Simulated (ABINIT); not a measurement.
# SrCl2 (Fm-3m): G0W0 in ABINIT against the wavefunction cutoff in GW, part 2 of 2

How does the gap of SrCl2 (Fm-3m) converge in the wavefunction cutoff in GW?

ABINIT 10.8.3; PBE and many-body steps on it, plane waves. Known limits of the many-body steps: not at the basis limit; no spin-orbit coupling; coarse k mesh.

So far. Step 2 (Screening, 2×2×2 mesh, 46 bands, screening to 106.1 eV): Local fields lower ε∞ by 15 %. On a Γ-centred mesh this coarse the value itself is usually too large, while a short band sum pulls it down. Step 5 (14 Ha): The gap on the mesh goes from 5.34 eV to 7.22 eV, a correction of +1.88 eV.

### Step 6. Screening, 2×2×2 mesh, 46 bands, screening to 106.1 eV

This step: RPA screening on PBE, plane waves, norm-conserving pseudopotentials.

run.abi

```
acell 3*1.0 Angstrom
rprim 
  -0.000000000000 3.488350000000 3.488350000000
  3.488350000000 -0.000000000000 3.488350000000
  3.488350000000 3.488350000000 -0.000000000000
ntypat 2
znucl 38 17
natom 3
typat 1 2 2
xred 
  0.000000000000 0.000000000000 0.000000000000
  0.250000000000 0.250000000000 0.250000000000
  0.750000000000 0.750000000000 0.750000000000
pp_dirpath "pseudos"
pseudos "Sr.upf, Cl.upf"
ecut 28
ngkpt 2 2 2
nshiftk 1
shiftk 0 0 0
kptopt 1
chksymbreak 0
istwfk *1
occopt 1
irdwfk 1
optdriver 3
nband 46
ecuteps 3.9
inclvkb 2
awtr 1
symchi 1
ecutwfn 21
indata_prefix "in"
outdata_prefix "out"
tmpdata_prefix "tmp"
```

The run is started by

```
> OMP_NUM_THREADS=1 mpirun -n 4 abinit run.abi > log
```

The log of the run:

```text
.Version 10.8.3 of ABINIT. v10.8.2 released Aug 2026.

 Symmetries : space group Fm -3 m (#225); Bravais cF (face-center cubic)
[... echo of the input left out ...]
== DATASET  1 ==================================================================
-   mpi_nproc: 4, omp_nthreads: 1 (-1 if OMP is not activated)

--- !DatasetInfo
iteration_state: {dtset: 1, }
dimensions: {natom: 3, nkpt: 3, mband: 46, nsppol: 1, nspinor: 1, nspden: 1, mpw: 2685, }
cutoff_energies: {ecut:  21.0, pawecutdg:  -1.0, }
[...]
--------------------------------------------------------------------------------
[... chi0 elements left out ...]
 For q-point:  0.000010 0.000020 0.000030
  dielectric constant =   2.8879
  dielectric constant without local fields =   3.3978

  Average fulfillment of the sum rule on Im[epsilon] for q-point    1 :     48.96  [%]
[... wings left out ...]
  q-point number  2        q = ( 0.500000, 0.000000, 0.000000) [r.l.u.]
--------------------------------------------------------------------------------
[... chi0 elements left out ...]
  Average fulfillment of the sum rule on Im[epsilon] for q-point    2 :     61.62  [%]

 [... 1 further q-points ...]
```

It took 3 s on 4 MPI ranks of Arm Neoverse V1, shared host; peak memory 0.24 GiB; 12 s of CPU time.

This step gave:

| Item | Value |
| --- | --- |
| ε∞ with local fields, on this mesh, along the program's q direction | 2.888 |
| the same without local fields | 3.398 |
| plasma frequency | 19.74 eV |
| plane waves in the screening matrix | 181 |

### Step 7. 21 Ha

This step: G0W0 on PBE, plane waves, norm-conserving pseudopotentials.

run.abi, as its differences from that of step 6:

```diff
@@ -24,8 +24,17 @@
 irdwfk 1
-optdriver 3
+optdriver 4
 nband 46
+gwcalctyp 0
+ecutsigx 21
+symsigma 1
+nkptgw 2
+kptgw 
+  0.5000000000 0.5000000000 0.0000000000
+  0.0000000000 0.0000000000 0.0000000000
+bdgw 
+  10 14
+  10 15
 ecuteps 3.9
-inclvkb 2
-awtr 1
-symchi 1
+irdscr 1
+ppmodel 1
 ecutwfn 21
```

The log of the run:

```text
.Version 10.8.3 of ABINIT. v10.8.2 released Aug 2026.

 Symmetries : space group Fm -3 m (#225); Bravais cF (face-center cubic)
[... echo of the input left out ...]
== DATASET  1 ==================================================================
-   mpi_nproc: 4, omp_nthreads: 1 (-1 if OMP is not activated)

--- !DatasetInfo
iteration_state: {dtset: 1, }
dimensions: {natom: 3, nkpt: 3, mband: 46, nsppol: 1, nspinor: 1, nspden: 1, mpw: 2685, }
cutoff_energies: {ecut:  21.0, pawecutdg:  -1.0, }
[...]
Band     E0 <VxcDFT>   SigX SigC(E0)      Z dSigC/dE  Sig(E)    E-E0       E
[...]
14   7.776  -9.731  -4.691  -2.663   0.864  -0.158  -7.678   2.053   9.829
       15   7.776  -9.731  -4.691  -2.663   0.864  -0.158  -7.678   2.053   9.829

== END DATASET(S) ==============================================================
================================================================================

 -outvars: echo values of variables after computation  --------
           etotal      0.0000000000E+00
            nband          46
             nkpt           3
          spgroup         225
 [... the other variables as echoed above ...]

 Calculation completed.
```

The job ended after 3.3 s (4 MPI ranks; peak memory 0.44 GiB).

Numbers from this step:

```
G0W0 gap on the points computed              : 7.219 eV
starting gap on the mesh                     : 5.343 eV
k of the valence top                         : 0.5, 0.5, 0
k of the conduction bottom                   : 0, 0, 0
least direct G0W0 gap on the computed points : 7.633 eV
```

Against the run before, the gap moves by −0.004 eV.

### Step 8. Screening, 2×2×2 mesh, 46 bands, screening to 106.1 eV

This step: RPA screening on PBE, plane waves, norm-conserving pseudopotentials.

run.abi, as its differences from that of step 7:

```diff
@@ -24,18 +24,8 @@
 irdwfk 1
-optdriver 4
+optdriver 3
 nband 46
-gwcalctyp 0
-ecutsigx 21
-symsigma 1
-nkptgw 2
-kptgw 
-  0.5000000000 0.5000000000 0.0000000000
-  0.0000000000 0.0000000000 0.0000000000
-bdgw 
-  10 14
-  10 15
 ecuteps 3.9
-irdscr 1
-ppmodel 1
-ecutwfn 21
+inclvkb 2
+awtr 1
+symchi 1
 indata_prefix "in"
```

The log of the run:

```text
.Version 10.8.3 of ABINIT. v10.8.2 released Aug 2026.

 Symmetries : space group Fm -3 m (#225); Bravais cF (face-center cubic)
[... echo of the input left out ...]
== DATASET  1 ==================================================================
-   mpi_nproc: 4, omp_nthreads: 1 (-1 if OMP is not activated)

--- !DatasetInfo
iteration_state: {dtset: 1, }
dimensions: {natom: 3, nkpt: 3, mband: 46, nsppol: 1, nspinor: 1, nspden: 1, mpw: 4088, }
cutoff_energies: {ecut:  28.0, pawecutdg:  -1.0, }
[...]
--------------------------------------------------------------------------------
[... chi0 elements left out ...]
 For q-point:  0.000010 0.000020 0.000030
  dielectric constant =   2.8877
  dielectric constant without local fields =   3.3975

  Average fulfillment of the sum rule on Im[epsilon] for q-point    1 :     48.96  [%]
[... wings left out ...]
  q-point number  2        q = ( 0.500000, 0.000000, 0.000000) [r.l.u.]
--------------------------------------------------------------------------------
[... chi0 elements left out ...]
  Average fulfillment of the sum rule on Im[epsilon] for q-point    2 :     61.62  [%]

 [... 1 further q-points ...]
```

It took 3.5 s on 4 MPI ranks; peak memory 0.49 GiB; 14 s of CPU time.

This step gave:

```yaml
eps_infinity_with_local_fields_on_this_mesh_along_the_program_s_q_direction: 2.888
the_same_without_local_fields: 3.397
plasma_frequency: 19.74 eV
plane_waves_in_the_screening_matrix: 181
```

### Step 9. 28 Ha

This step: G0W0 on PBE, plane waves, norm-conserving pseudopotentials.

run.abi, as its differences from that of step 8:

```diff
@@ -24,8 +24,17 @@
 irdwfk 1
-optdriver 3
+optdriver 4
 nband 46
+gwcalctyp 0
+ecutsigx 28
+symsigma 1
+nkptgw 2
+kptgw 
+  0.5000000000 0.5000000000 0.0000000000
+  0.0000000000 0.0000000000 0.0000000000
+bdgw 
+  10 14
+  10 15
 ecuteps 3.9
-inclvkb 2
-awtr 1
-symchi 1
+irdscr 1
+ppmodel 1
 indata_prefix "in"
```

The log of the run:

```text
.Version 10.8.3 of ABINIT. v10.8.2 released Aug 2026.

 Symmetries : space group Fm -3 m (#225); Bravais cF (face-center cubic)
[... echo of the input left out ...]
== DATASET  1 ==================================================================
-   mpi_nproc: 4, omp_nthreads: 1 (-1 if OMP is not activated)

--- !DatasetInfo
iteration_state: {dtset: 1, }
dimensions: {natom: 3, nkpt: 3, mband: 46, nsppol: 1, nspinor: 1, nspden: 1, mpw: 4088, }
cutoff_energies: {ecut:  28.0, pawecutdg:  -1.0, }
[...]
Band     E0 <VxcDFT>   SigX SigC(E0)      Z dSigC/dE  Sig(E)    E-E0       E
[...]
14   7.776  -9.730  -4.691  -2.663   0.864  -0.158  -7.677   2.053   9.828
       15   7.776  -9.730  -4.691  -2.663   0.864  -0.158  -7.677   2.053   9.828

== END DATASET(S) ==============================================================
================================================================================

 -outvars: echo values of variables after computation  --------
           etotal      0.0000000000E+00
            nband          46
             nkpt           3
          spgroup         225
 [... the other variables as echoed above ...]

 Calculation completed.
```

It took 3.6 s on 4 MPI ranks; peak memory 0.57 GiB.

This step gave:

```yaml
g0w0_gap_on_the_points_computed: 7.217 eV
starting_gap_on_the_mesh: 5.343 eV
k_of_the_valence_top: 0.5, 0.5, 0
k_of_the_conduction_bottom: 0, 0, 0
least_direct_g0w0_gap_on_the_computed_points: 7.631 eV
```

Against the run before, the gap moves by −0.002 eV.

### Step 10. The runs together

Times are wall times on 4 MPI ranks of Arm Neoverse V1, shared host, good to a factor of about two. A run's time includes the screening step that it read.

```
   run   mesh  bands  screening cutoff (eV)  DFT gap (eV)  gap on the mesh (eV)  direct (eV)  ε∞ used   time
8.4 Ha  2×2×2     46                  106.1         5.343                 7.177        7.592     2.91  5.5 s
 14 Ha  2×2×2     46                  106.1         5.343                 7.223        7.637     2.89  5.7 s
 21 Ha  2×2×2     46                  106.1         5.343                 7.219        7.633     2.89  6.3 s
 28 Ha  2×2×2     46                  106.1         5.343                 7.217        7.631     2.89  7.1 s
```

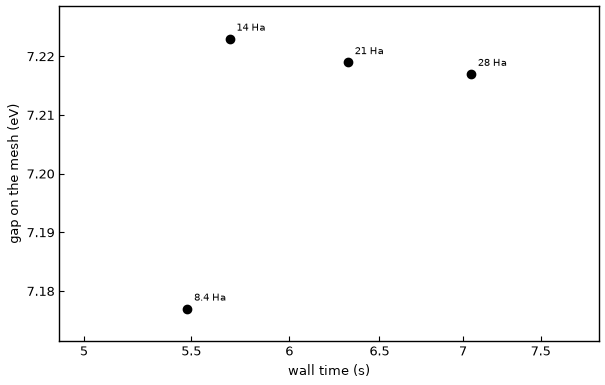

Result against wall time.

### Step 11. Summary of results

| Property | Result |
| --- | --- |
| 8.4 Ha | 7.177 eV |
| 14 Ha | 7.223 eV |
| 21 Ha | 7.219 eV |
| 28 Ha | 7.217 eV |
| known limits | not at the basis limit; no spin-orbit coupling; coarse k mesh |

**Reading.** The setting moved: wavefunction cutoff in GW. From 8.4 Ha to 28 Ha the gap moves by +0.04 eV. It holds to 0.03 eV from 14 Ha on. Bands and screening cutoff are coupled, so a series along one setting does not show full convergence. The exchange cutoff follows the wavefunction cutoff here. Bands and cutoff are finite, so the gap is not at the basis limit. The miss can reach some tenths of an eV and take either sign; the mesh is an error of its own. In the G0W0 runs levels were corrected at 2 k points alone, so a gap called «on the mesh» is the least over those, and an edge elsewhere would be missed. The 2×2×2 mesh is coarse for this cell, which bears on the long-range parts of exchange and screening. The many-body steps are scalar-relativistic: spin-orbit coupling is not in them.

[Paths, hosts, dates, memory and timing lines, banners, echoed tables and standing remarks are left out of the program output.]

[Logs are printed without paths, hosts, clocks, repeated set-up lines and the standing remarks that a program may print on its own settings, such as how far it seeks lower states.]

[Runs of the session that timed out or met a known fault of the program may be left out.]

[Hosts, paths, dates, database ids (printed as entryN), source tags and the programs' standing remarks are cut or masked in the printed files.]

[G0W0 gaps are taken among the corrected bands and points alone; a level outside them can change the order at an edge.]

[Where the unnamed code stands beside ABINIT at settings called matched, ABINIT's density can come from a denser mesh and the files from another edition; pairs whose starting gaps differed by over 0.03 eV were left out, so agreement reads better than it is.]
